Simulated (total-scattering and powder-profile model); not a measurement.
# Preferred orientation in the powder pattern of AgO

AgO (space group P2₁/c, No. 14), a = 5.852 Å, b = 3.467 Å, c = 5.484 Å and β = 107.7°. The lines were simulated for Cu Kα₁ radiation, once for crystallites that point in all directions alike and once for a sample with a preferred orientation. Lines that stand closer than their width are drawn as one, and each pattern is scaled to its own strongest.

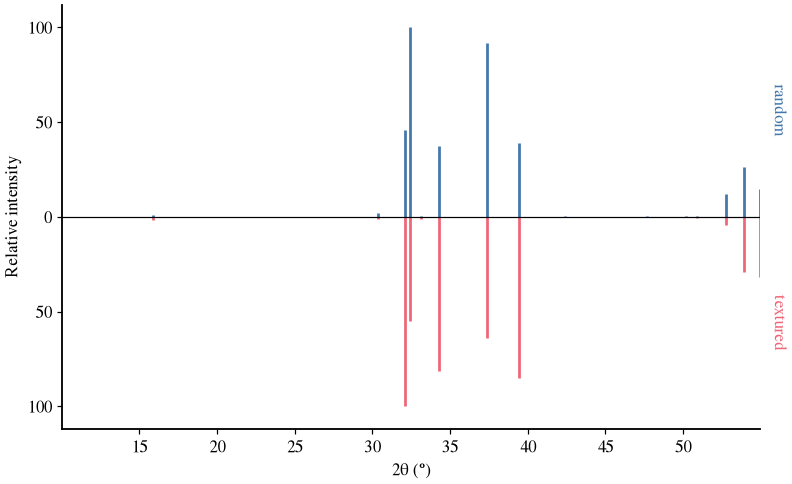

The clearest sign is the peak at 32.1°, (200): 46 % of the strongest in the random powder, 100 % in the textured one. The texture follows the March–Dollase function with parameter 1.5, over 1: crystallites lie mostly with (010) planes standing on the sample's surface, as needles do, and reflections of planes near to (010) lose. All lines stay in place. Only the intensities mislead, for instance when they are used to find atomic positions or phase fractions.

Measured cost of a run of the study that this comes from (pymatgen, X-ray powder pattern, AgO): 1 s on 1 thread of Intel Xeon 6975P-C (Granite Rapids), shared host.
